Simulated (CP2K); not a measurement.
# C2H2F2 (vinylidene fluoride) at PM3

Aim: the energy change on altering one bond length of C2H2F2 (vinylidene fluoride) at PM3, from 2 runs. 

The results are computed with CP2K 2026.2.

**The experiment to reproduce.**

NIST CCCBDB quotes, for the gas: dipole moment 1.38 D.

The runs below are set against these values where they give the same quantity.

## (1) Starting point

The species is C2H2F2 (6 atoms), meant as a singlet with charge 0. As SMILES, `C=C(F)F`. Geometry: relaxed at PBE0-D4/def2-TZVP.

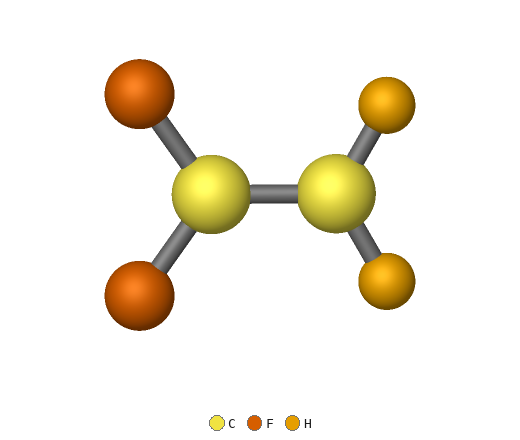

The structure, seen from a chosen angle (carbon yellow, fluorine orange, hydrogen amber).

## (2) A single-point energy at PM3

Contents of qs.inp:

```
&GLOBAL
  PROJECT_NAME qs
  RUN_TYPE ENERGY
  PRINT_LEVEL MEDIUM
&END GLOBAL

&FORCE_EVAL
  METHOD QS
  &DFT
    &QS
      METHOD PM3
      EPS_DEFAULT 1.0E-10
      &SE
        &COULOMB
          CUTOFF [angstrom] 50
          RC_RANGE [angstrom] 0
        &END COULOMB
        &EXCHANGE
          CUTOFF [angstrom] 50
          RC_RANGE [angstrom] 0
        &END EXCHANGE
      &END SE
    &END QS
    &POISSON
      PERIODIC NONE
      POISSON_SOLVER ANALYTIC
    &END POISSON
    &SCF
      SCF_GUESS ATOMIC
      EPS_SCF 1.0E-06
      MAX_SCF 30
      &OT
        MINIMIZER DIIS
        PRECONDITIONER FULL_ALL
      &END OT
      &OUTER_SCF
        EPS_SCF 1.0E-06
        MAX_SCF 8
      &END OUTER_SCF
    &END SCF
    # extra output
    &PRINT
      &MOMENTS
        PERIODIC F
        REFERENCE COM
        MAX_MOMENT 1
      &END MOMENTS
      &MO_CUBES
        NLUMO 5
        NHOMO -1
        WRITE_CUBE F
      &END MO_CUBES
      &HIRSHFELD OFF
      &END HIRSHFELD
    &END PRINT
  &END DFT
  # structure
  &SUBSYS
    &CELL
      ABC 11.7 12.7 13.1
      PERIODIC NONE
    &END CELL
    &COORD
      UNIT bohr
      C     -0.2190193     0.8900610    -1.0287669
      C      0.1984212    -0.7456859     0.7938739
      F     -0.8596364    -0.6871044     3.0379237
      F      1.7370363    -2.6873795     0.6481761
      H      0.7449300     0.6814352    -2.8126684
      H     -1.5223634     2.4279201    -0.7260328
    &END COORD
    &TOPOLOGY
      &CENTER_COORDINATES
      &END CENTER_COORDINATES
    &END TOPOLOGY
  &END SUBSYS
&END FORCE_EVAL
```

Command:

```console
$ OMP_NUM_THREADS=1 cp2k.psmp -i qs.inp > qs.out 2>&1
```

The program printed, cut to the lines that bear on the results:

```text
CP2K| version string:                                       CP2K version 2026.2
[...]
 GLOBAL| Method name                                                        CP2K
[...]
 GLOBAL| Run type                                                         ENERGY
[...]
                             - Atoms:                                          6
[...]
                             - Spherical basis functions:                     18
[...]
 Number of electrons:                                                         24
[...]
     1 OT DIIS     0.15E+00    0.0     0.36234438       -39.4285783074 -3.94E+01
[...]
     7 OT DIIS     0.15E+00    0.0     0.00000031       -42.1877593288 -7.84E-11
  *** SCF run converged in     7 steps ***
  Core-core repulsion energy [eV]:                           1427.80380064083420
  Core Hamiltonian energy [eV]:                             -1934.62988807524903
  Two-electron integral energy [eV]:                        -1282.32245141980752
  Electronic energy [eV]:                                   -2575.79111378515290
  Total energy [eV]:                                        -1147.98731314431870
  Atomic reference energy [eV]:                              1144.61880486118321
  Heat of formation [kcal/mol]:                               -77.67965253993631
[...]
 SE_DIPOLE| Moment [Debye]          0.23124190      -0.90584742       1.00941495
 SE_DIPOLE| Derivative [a.u.]       0.00000000       0.00000000       0.00000000
 *** WARNING in qs_scf_post_se.F:140 :: Printing of MO cube files not ***
 *** implemented for Semi-Empirical method.                           ***
 ENERGY| Total FORCE_EVAL ( QS ) energy [hartree]            -42.187759328812056
[...]
```

Run time: 0.58 s. Hardware: 1 thread of Arm Neoverse V1, shared host.

## (3) The distorted shape at the same level

Contents of job.inp:

```
&GLOBAL
 PROJECT_NAME job
 RUN_TYPE ENERGY
 PRINT_LEVEL MEDIUM
&END GLOBAL

&FORCE_EVAL
 METHOD Quickstep
 &DFT
  &QS
   METHOD PM3
   EPS_DEFAULT 1.0E-10
   &SE
    &COULOMB
     CUTOFF [angstrom] 50
     RC_RANGE [angstrom] 0
    &END COULOMB
    &EXCHANGE
     CUTOFF [angstrom] 50
     RC_RANGE [angstrom] 0
    &END EXCHANGE
   &END SE
  &END QS
  ! cluster boundary conditions
  &POISSON
   PERIODIC NONE
   POISSON_SOLVER ANALYTIC
  &END POISSON
  &SCF
   SCF_GUESS ATOMIC
   EPS_SCF 1.0E-06
   MAX_SCF 30
   &OT
    MINIMIZER DIIS
    PRECONDITIONER FULL_ALL
   &END OT
   &OUTER_SCF
    EPS_SCF 1.0E-06
    MAX_SCF 8
   &END OUTER_SCF
  &END SCF
  ! extra output
  &PRINT
   &MOMENTS
    PERIODIC F
    REFERENCE COM
    MAX_MOMENT 1
   &END MOMENTS
   &MO_CUBES
    NLUMO 5
    NHOMO -1
    WRITE_CUBE F
   &END MO_CUBES
   &HIRSHFELD OFF
   &END HIRSHFELD
  &END PRINT
 &END DFT
 ! structure
 &SUBSYS
  &CELL
   ABC 11.7 12.7 13.5
   PERIODIC NONE
  &END CELL
  &COORD
   UNIT bohr
   C      0.0983867     0.8724866    -1.7019554
   C      0.5158272    -0.7632604     0.1206855
   F     -0.8596364    -0.6871044     3.0379237
   F      2.0544422    -2.7049540    -0.0250124
   H      1.0623360     0.6638608    -3.4858568
   H     -1.2049574     2.4103457    -1.3992213
  &END COORD
  &TOPOLOGY
   &CENTER_COORDINATES
   &END CENTER_COORDINATES
  &END TOPOLOGY
 &END SUBSYS
&END FORCE_EVAL
```

Command:

```console
$ OMP_NUM_THREADS=1 cp2k.psmp job.inp > job.out
```

The program printed, cut to the lines that bear on the results:

```text
CP2K| version string:                                       CP2K version 2026.2
[...]
 GLOBAL| Method name                                                        CP2K
[...]
 GLOBAL| Run type                                                         ENERGY
[...]
                             - Atoms:                                          6
[...]
                             - Spherical basis functions:                     18
[...]
 Number of electrons:                                                         24
[...]
     1 OT DIIS     0.15E+00    0.0     0.36057118       -39.6103065591 -3.96E+01
[...]
     5 OT DIIS     0.15E+00    0.0     0.00000063       -42.1072560913 -2.65E-10
  *** SCF run converged in     5 steps ***
  Core-core repulsion energy [eV]:                           1342.38128948419535
  Core Hamiltonian energy [eV]:                             -1933.16285387314861
  Two-electron integral energy [eV]:                        -1110.03028851813474
  Electronic energy [eV]:                                   -2488.17799813221609
  Total energy [eV]:                                        -1145.79670864802051
  Atomic reference energy [eV]:                              1144.61880486118321
  Heat of formation [kcal/mol]:                               -27.16310876986530
[...]
 SE_DIPOLE| Moment [Debye]         -0.24278270      -0.95599766       2.14305407
 SE_DIPOLE| Derivative [a.u.]       0.00000000       0.00000000       0.00000000
 *** WARNING in qs_scf_post_se.F:140 :: Printing of MO cube files not ***
 *** implemented for Semi-Empirical method.                           ***
 ENERGY| Total FORCE_EVAL ( QS ) energy [hartree]            -42.107256091349171
[...]
```

Run time: 0.54 s. Hardware: 1 thread of Arm Neoverse V1, shared host.

## (4) Outcome

Level: PM3.

| quantity | value |
| --- | --- |
| first shape: total energy | -42.18776 Eh |
| first shape: dipole moment | 1.38 D |
| first shape: heat of formation | -77.7 kcal/mol |
| distorted shape: total energy | -42.10726 Eh |
| distorted shape: dipole moment | 2.36 D |
| distorted shape: heat of formation | -27.2 kcal/mol |
| energy change with the C2–F3 bond stretched from 1.313 to 1.707 Å | 2.191 eV |

What this shows: With the C2–F3 bond stretched from 1.313 to 1.707 Å the energy rises by 2.19 eV (51 kcal/mol). The first shape isn't relaxed at this level, so the change isn't measured from a minimum. Experiment gives 1.38 D for the dipole moment (NIST CCCBDB), so the computed value is within 0.01 D.
